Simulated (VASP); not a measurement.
# The defect Pt_Cd in Na2CdCl4 (Pbam)

How easily does the defect Pt_Cd form in Na2CdCl4 (Pbam)? The host is relaxed first, then a supercell is run with and without the defect. The start is a computed cell from the Materials Project.

Method: PBEsol; plane waves and PAW (Na, Cd, Cl), in the first sound run; inputs show where later runs differ, in VASP 6.6.1.

## 1. The host crystal

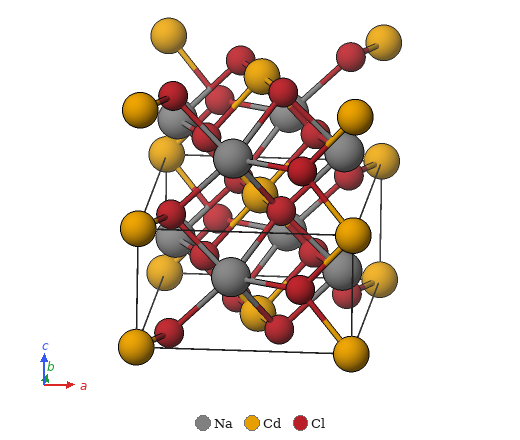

The cell as given, slightly off an axis (sodium grey, cadmium orange, chlorine red). 1×1×2 cells are drawn. Some periodic images of atoms are drawn too.

## 2. The host at zero pressure

The later steps need the crystal at this functional's own lattice; a raised cutoff keeps the stress reliable while the cell changes.

INCAR

```
SYSTEM = Na2CdCl4
PREC = Normal
ENCUT = 360
EDIFF = 1E-05
NELM = 120
ISMEAR = 0
SIGMA = 0.05
LREAL = Auto
ALGO = Fast
GGA = PS
NBANDS = 56
LORBIT = 11
LWAVE = .FALSE.
LCHARG = .FALSE.
KPAR = 2
NCORE = 2
IBRION = 2
NSW = 40
ISIF = 3
EDIFFG = -0.03
POTIM = 0.4
```

POSCAR

```
Na2CdCl4
1.0
    7.0048088000      0.0000000000      0.0000000000
    0.0000000000     11.9425902000      0.0000000000
    0.0000000000      0.0000000000      3.9301640000
Na Cd Cl
4 2 8
Direct
    0.0880213800      0.6835188900      0.5000000000
    0.9119786200      0.3164811100      0.5000000000
    0.4119786200      0.1835188900      0.5000000000
    0.5880213800      0.8164811100      0.5000000000
    0.5000000000      0.5000000000      0.0000000000
    0.0000000000      0.0000000000      0.0000000000
    0.7479776700      0.5438460200      0.5000000000
    0.2520223300      0.4561539800      0.5000000000
    0.1259451700      0.2043722900      0.0000000000
    0.8740548300      0.7956277100      0.0000000000
    0.6259451700      0.2956277100      0.0000000000
    0.3740548300      0.7043722900      0.0000000000
    0.2479776700      0.9561539800      0.5000000000
    0.7520223300      0.0438460200      0.5000000000
```

KPOINTS

```
Automatic mesh
0
Gamma
2 2 4
0 0 0
```

The projector-augmented-wave data sets are Na, Cd and Cl (PBE family, release 64).

The run is started by

```console
mpirun -np 4 vasp_std
```

Log:

```text
[banner, memory and clock lines left out]
running    4 mpi-ranks, on    1 nodes
 distrk:  each k-point on    2 cores,    2 groups
 distr:  one band on    2 cores,    1 groups

 POSCAR found type information on POSCAR NaCdCl
 POSCAR found :  3 types and      14 ions
|                                                                             |
|               ----> ADVICE to this user running VASP <----                  |
|                                                                             |
|     You enforced a specific xc type in the INCAR file but a different       |
|     [... a line on the potential file left out ...]
|     I HOPE YOU KNOW WHAT YOU ARE DOING!                                     |
|                                                                             |

 LDA part: xc-table for (Slater+PW92), standard interpolation
 POSCAR, INCAR and KPOINTS ok, starting setup
 FFT: planning ... GRIDC
 FFT: planning ... GRID_SOFT
 FFT: planning ... GRID
 WAVECAR not read
 entering main loop
       N       E                     dE             d eps       ncg     rms          rms(c)
DAV:   1     0.531833713337E+03    0.53183E+03   -0.29379E+04  1352   0.960E+02
DAV:   2     0.752867795666E+01   -0.52431E+03   -0.50719E+03  1656   0.249E+02
DAV:   3    -0.454854154215E+02   -0.53014E+02   -0.52614E+02  1568   0.829E+01
DAV:   4    -0.471160582294E+02   -0.16306E+01   -0.16265E+01  1672   0.164E+01
DAV:   5    -0.471790575687E+02   -0.62999E-01   -0.62981E-01  1648   0.314E+00    0.111E+01
RMM:   6    -0.451810479921E+02    0.19980E+01   -0.37798E+00  1344   0.623E+00    0.979E+00
RMM:   7    -0.450169659972E+02    0.16408E+00   -0.16223E+00  1344   0.350E+00    0.464E+00
RMM:   8    -0.450126070797E+02    0.43589E-02   -0.10014E-01  1347   0.148E+00    0.160E+00
RMM:   9    -0.450186747309E+02   -0.60677E-02   -0.46336E-02  1362   0.923E-01    0.286E-01
RMM:  10    -0.450204387827E+02   -0.17641E-02   -0.15999E-02  1742   0.436E-01    0.160E-01
RMM:  11    -0.450213834304E+02   -0.94465E-03   -0.32840E-03  1344   0.239E-01    0.127E-01
RMM:  12    -0.450213953701E+02   -0.11940E-04   -0.76650E-04  1350   0.121E-01    0.232E-02
RMM:  13    -0.450214373913E+02   -0.42021E-04   -0.15712E-04  1301   0.420E-02    0.186E-02
RMM:  14    -0.450214565746E+02   -0.19183E-04   -0.35962E-05   987   0.214E-02    0.634E-03
RMM:  15    -0.450214617305E+02   -0.51559E-05   -0.12402E-05   862   0.130E-02
   1 F= -.45021462E+02 E0= -.45021462E+02  d E =-.450215E+02
 curvature:   0.00 expect dE= 0.000E+00 dE for cont linesearch  0.000E+00
 trial: gam= 0.00000 g(F)=  0.201E-02 g(S)=  0.296E-01 ort = 0.000E+00 (trialstep = 0.100E+01)
 search vector abs. value=  0.316E-01
 bond charge predicted
       N       E                     dE             d eps       ncg     rms          rms(c)
DAV:   1    -0.451966760907E+02   -0.17522E+00   -0.33641E+00  1544   0.945E+00    0.268E+00
RMM:   2    -0.450563822471E+02    0.14029E+00   -0.30828E-01  1344   0.264E+00    0.104E+00
RMM:   3    -0.450416409921E+02    0.14741E-01   -0.10875E-01  1348   0.117E+00    0.628E-01
RMM:   4    -0.450421015065E+02   -0.46051E-03   -0.17177E-02  1388   0.496E-01    0.340E-01
RMM:   5    -0.450424175997E+02   -0.31609E-03   -0.68374E-03  1552   0.296E-01    0.871E-02
RMM:   6    -0.450424658370E+02   -0.48237E-04   -0.58009E-04  1464   0.916E-02    0.502E-02
RMM:   7    -0.450424665678E+02   -0.73080E-06   -0.93367E-05  1246   0.414E-02
   2 F= -.45042467E+02 E0= -.45042467E+02  d E =-.210048E-01
[...]
3 F= -.45044425E+02 E0= -.45044425E+02  d E =-.229635E-01
[...]
4 F= -.45044840E+02 E0= -.45044840E+02  d E =-.233784E-01
[...]
5 F= -.45044842E+02 E0= -.45044842E+02  d E =-.233803E-01
[...]
6 F= -.45045500E+02 E0= -.45045500E+02  d E =-.658434E-03
 ZBRENT: can't locate minimum, use default step
 trial-energy change:   -0.000658  1 .order   -0.000670   -0.000689   -0.000650
 step:   4.3562(harm= 19.3919)  dis= 0.00672  next Energy=   -45.050975 (dE=-0.613E-02)
 bond charge predicted
       N       E                     dE             d eps       ncg     rms          rms(c)
DAV:   1    -0.450500504877E+02   -0.45521E-02   -0.51894E-01  1360   0.275E+00    0.600E-01
RMM:   2    -0.450469192192E+02    0.31313E-02   -0.27320E-02  1346   0.762E-01    0.159E-01
RMM:   3    -0.450466663274E+02    0.25289E-03   -0.78762E-03  1362   0.347E-01    0.121E-01
RMM:   4    -0.450467202304E+02   -0.53903E-04   -0.11900E-03  1402   0.144E-01    0.817E-02
RMM:   5    -0.450467265729E+02   -0.63425E-05   -0.35421E-04  1368   0.687E-02    0.511E-02
RMM:   6    -0.450467480352E+02   -0.21462E-04   -0.14498E-04  1349   0.375E-02    0.176E-02
RMM:   7    -0.450467401441E+02    0.78911E-05   -0.57202E-05  1147   0.238E-02
   7 F= -.45046740E+02 E0= -.45046740E+02  d E =-.189814E-02
 curvature:  -3.22 expect dE=-0.193E-03 dE for cont linesearch -0.980E-04
 trial: gam=-0.12818 g(F)=  0.360E-04 g(S)=  0.239E-04 ort = 0.140E-03 (trialstep = 0.174E+01)
 search vector abs. value=  0.345E-04
 reached required accuracy - stopping structural energy minimisation
```

It took 3.8 min on 4 MPI ranks of AMD EPYC 7R43, shared host; peak memory 0.67 GiB.

Lines that name or quote the potential files are left out of all logs, and their timing lines are given in words.

Parts of OUTCAR (step 2):

```text
ion  position               nearest neighbor table
   1  0.088  0.684  0.500-  10 2.81  10 2.81  12 2.82  12 2.82   7 2.91   8 2.95   4 3.85   4 3.85

  LATTYP: Found a simple orthorhombic cell.
 ALAT       =     3.9301640000
 B/A-ratio  =     1.7823197200
 C/A-ratio  =     3.0387002171

 Subroutine GETGRP returns: Found  8 space group operations
 (whereof  4 operations were pure point group operations)

The static configuration has the point symmetry C_2h.
 The point group associated with its full space group is D_2h.

 Found     12 irreducible k-points:

   k-points           NKPTS =     12   k-points in BZ     NKDIM =     12   number of bands    NBANDS=     56

   dimension x,y,z NGX =    36 NGY =   56 NGZ =   18
   dimension x,y,z NGXF=    72 NGYF=  112 NGZF=   36

   ENCUT  =  360.0 eV  26.46 Ry    5.14 a.u.  10.84 18.48  6.08*2*pi/ulx,y,z

   NELECT =      84.0000    total number of electrons

 k-points in reciprocal lattice and weights: Automatic mesh
   0.00000000  0.00000000  0.00000000       0.062
   0.50000000  0.00000000  0.00000000       0.062
   0.00000000  0.50000000  0.00000000       0.062
   0.50000000  0.50000000  0.00000000       0.062
   0.00000000  0.00000000  0.25000000       0.125
   0.50000000  0.00000000  0.25000000       0.125
   0.00000000  0.50000000  0.25000000       0.125
   0.50000000  0.50000000  0.25000000       0.125
   0.00000000  0.00000000  0.50000000       0.062
   0.50000000  0.00000000  0.50000000       0.062
   0.00000000  0.50000000  0.50000000       0.062
   0.50000000  0.50000000  0.50000000       0.062

 average (electrostatic) potential at core
       1 -40.6062       2 -40.6062       3 -40.6062       4 -40.6062       5 -39.1659
       6 -39.1659       7 -93.5812       8 -93.5812       9 -93.5025      10 -93.5025
      11 -93.5025      12 -93.5025      13 -93.5812      14 -93.5812

 E-fermi :   0.2562

 k-point     1 :       0.0000    0.0000    0.0000
  band No.  band energies     occupation
    ...
     38      -0.3564      2.00000
     39      -0.3090      2.00000
     40      -0.1503      2.00000
     41      -0.1074      2.00000
     42      -0.0286      2.00000
     43       3.6465      0.00000
     44       4.7668      0.00000
     45       6.2802      0.00000
     46       6.6763      0.00000
     47       6.7654      0.00000
    ...

 k-point     2 :       0.5000    0.0000    0.0000
  band No.  band energies     occupation
    ...
     38      -0.5372      2.00000
     39      -0.2116      2.00000
     40      -0.2116      2.00000
     41      -0.0525      2.00000
     42      -0.0525      2.00000
     43       4.6060      0.00000
     44       4.6060      0.00000
     45       6.2641      0.00000
     46       6.2641      0.00000
     47       6.7208      0.00000
    ...

 k-point     3 :       0.0000    0.5000    0.0000
  band No.  band energies     occupation
    ...
     38      -0.4482      2.00000
     39      -0.3438      2.00000
     40      -0.3438      2.00000
     41      -0.1277      2.00000
     42      -0.1277      2.00000
     43       4.1921      0.00000
     44       4.1921      0.00000
     45       6.4429      0.00000
     46       6.4429      0.00000
     47       6.9667      0.00000
    ...

  Total        0.0151085     -0.0833219      0.0385058      0.0000000      0.0000000      0.0000000
  in kB        0.0755939     -0.4168942      0.1926604      0.0000000      0.0000000      0.0000000
  external PRESSURE =      -0.0495466 kB  Pullay stress =       0.0000000 kB

  energy-cutoff  :      360.00
  volume of cell :      320.22
      direct lattice vectors                 reciprocal lattice vectors
     6.937349564  0.000000000  0.000000000     0.144147270 -0.000000000  0.000000000
     0.000000000 11.837557362  0.000000000    -0.000000000  0.084476887  0.000000000
     0.000000000  0.000000000  3.899314733     0.000000000  0.000000000  0.256455318

 POSITION                                       TOTAL-FORCE (eV/Angst)
 -----------------------------------------------------------------------------------
      0.61237      8.08950      1.94966         0.004895     -0.006420      0.000000
      6.32497      3.74806      1.94966        -0.004895      0.006420      0.000000
      2.85630      2.17072      1.94966        -0.004895     -0.006420      0.000000
      4.08105      9.66684      1.94966         0.004895      0.006420      0.000000
      3.46867      5.91878      0.00000        -0.000000      0.000000      0.000000
      0.00000      0.00000      0.00000        -0.000000      0.000000      0.000000
      5.19101      6.43777      1.94966         0.009045      0.002119     -0.000000
      1.74634      5.39979      1.94966        -0.009045     -0.002119      0.000000
      0.87500      2.42228      0.00000         0.001632      0.008882     -0.000000
      6.06235      9.41528      0.00000        -0.001632     -0.008882      0.000000
      4.34367      3.49650      0.00000         0.001632     -0.008882     -0.000000
      2.59368      8.34106      0.00000        -0.001632      0.008882      0.000000
      1.72233     11.31857      1.94966         0.009045     -0.002119     -0.000000
      5.21502      0.51899      1.94966        -0.009045      0.002119      0.000000
 -----------------------------------------------------------------------------------
    total drift:                               -0.000000      0.000000      0.000000

  FREE ENERGIE OF THE ION-ELECTRON SYSTEM (eV)
  ---------------------------------------------------
  free  energy   TOTEN  =       -45.0467401441 eV

  energy  without entropy=      -45.0467401441  energy(sigma->0) =      -45.04674014

 reached required accuracy - stopping structural energy minimisation

 total charge
# of ion       s       p       d       tot
------------------------------------------
    1        0.040   0.032   0.000   0.072
    2        0.040   0.032   0.000   0.072
    3        0.040   0.032   0.000   0.072
    4        0.040   0.032   0.000   0.072
    5        0.335   0.252   9.608  10.195
    6        0.335   0.252   9.608  10.195
    7        1.587   3.508   0.000   5.095
    8        1.587   3.508   0.000   5.095
    9        1.583   3.537   0.000   5.120
   10        1.583   3.537   0.000   5.120
   11        1.583   3.537   0.000   5.120
   12        1.583   3.537   0.000   5.120
   13        1.587   3.508   0.000   5.095
   14        1.587   3.508   0.000   5.095
--------------------------------------------------
tot         13.511  28.811  19.215  61.537

[... 3 further parts left out ...]
```

CONTCAR:

```
Na2CdCl4
   1.00000000000000
     6.9373495641259346    0.0000000000000000    0.0000000000000000
     0.0000000000000000   11.8375573620939036    0.0000000000000000
     0.0000000000000000    0.0000000000000000    3.8993147328624560
  Na              Cd              Cl
     4     2     8
Direct
     0.0882721412681373    0.6833758371313144    0.5000000000000000
     0.9117278587318629    0.3166241628686854    0.5000000000000000
     0.4117278587318627    0.1833758371313146    0.5000000000000000
     0.5882721412681371    0.8166241628686856    0.5000000000000000
     0.5000000000000000    0.5000000000000000    0.0000000000000000
     0.0000000000000000    0.0000000000000000    0.0000000000000000
     0.7482696535826050    0.5438426545169595    0.5000000000000000
     0.2517303464173950    0.4561573454830405    0.5000000000000000
     0.1261284663454634    0.2046266137661692    0.0000000000000000
     0.8738715336545366    0.7953733862338308    0.0000000000000000
     0.6261284663454634    0.2953733862338308    0.0000000000000000
     0.3738715336545366    0.7046266137661692    0.0000000000000000
     0.2482696535826050    0.9561573454830405    0.5000000000000000
     0.7517303464173950    0.0438426545169595    0.5000000000000000
```

The gap is read on the k-mesh alone, so it is an upper bound where the band edges lie off the mesh. The PAW data sets were made with PBE, which is usual practice but a small mismatch for other functionals. The data set Na keeps the semicore shell frozen, which is cheaper and a little less accurate. The run keeps the 8 symmetry operations of its start, so it cannot find a distortion of lower symmetry.

Relaxation path:

```csv
step,energy less that of the first step (eV),largest force (eV/Å),pressure (GPa),volume (Å³)
1,0.0000,0.0920,-0.92,328.78
2,-0.0210,0.0122,-0.35,323.66
3,-0.0230,0.0637,0.08,320.37
4,-0.0234,0.0474,-0.02,321.25
5,-0.0234,0.0437,-0.03,321.40
6,-0.0240,0.0388,-0.05,321.11
7,-0.0253,0.0093,-0.01,320.22
```

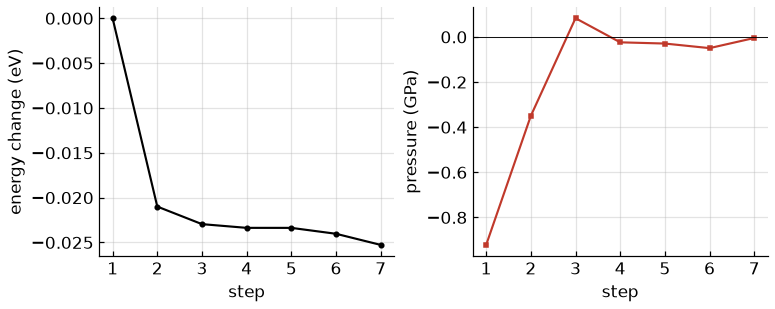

Energy and pressure along the relaxation.

```csv
"conventional cell, symmetrised",before,after,change
a (Å),7.005,6.937,-1.0 %
b (Å),11.943,11.838,-0.9 %
c (Å),3.930,3.899,-0.8 %
volume (Å³/atom),23.48,22.87,-2.6 %
```

The relaxed structure:

```xyz
14
Lattice="6.9373 0.0000 0.0000 0.0000 11.8376 0.0000 0.0000 0.0000 3.8993" Properties=species:S:1:pos:R:3 pbc="T T T"
Na    0.6124    8.0895    1.9497
Na    6.3250    3.7481    1.9497
Na    2.8563    2.1707    1.9497
Na    4.0810    9.6668    1.9497
Cd    3.4687    5.9188    0.0000
Cd    0.0000    0.0000    0.0000
Cl    5.1910    6.4378    1.9497
Cl    1.7463    5.3998    1.9497
Cl    0.8750    2.4223    0.0000
Cl    6.0624    9.4153    0.0000
Cl    4.3437    3.4965    0.0000
Cl    2.5937    8.3411    0.0000
Cl    1.7223   11.3186    1.9497
Cl    5.2150    0.5190    1.9497
```

A gap read on the k-mesh alone can miss the band edges.

This step gave:

```yaml
electronic_steps: 51
electrons: 84
free_energy_toten: -45.05 eV
fermi_energy: 0.2562 eV
metallic: no
gap_on_the_k_mesh: 3.675 eV
least_direct_gap_on_the_k_mesh: 3.675 eV
```

The run ended after 7 ionic steps, 0.025 eV below its first step, once forces and stress met EDIFFG = -0.03.

[end of part 1 of 5]

[Lines on the potential files, build, host, timing and source positions are cut from VASP's logs without a mark.]

[Logs are printed without paths, hosts, clocks, repeated set-up lines and the standing remarks that a program may print on its own settings, such as how far it seeks lower states.]

[Hosts, paths, dates, database ids (printed as entryN), source tags and the programs' standing remarks are cut or masked in the printed files.]

[Runs that stopped without an error message from VASP are left out.]

[In band tables of VASP the shares of atoms and orbitals are scaled to a sum of 1 inside the atoms' spheres.]
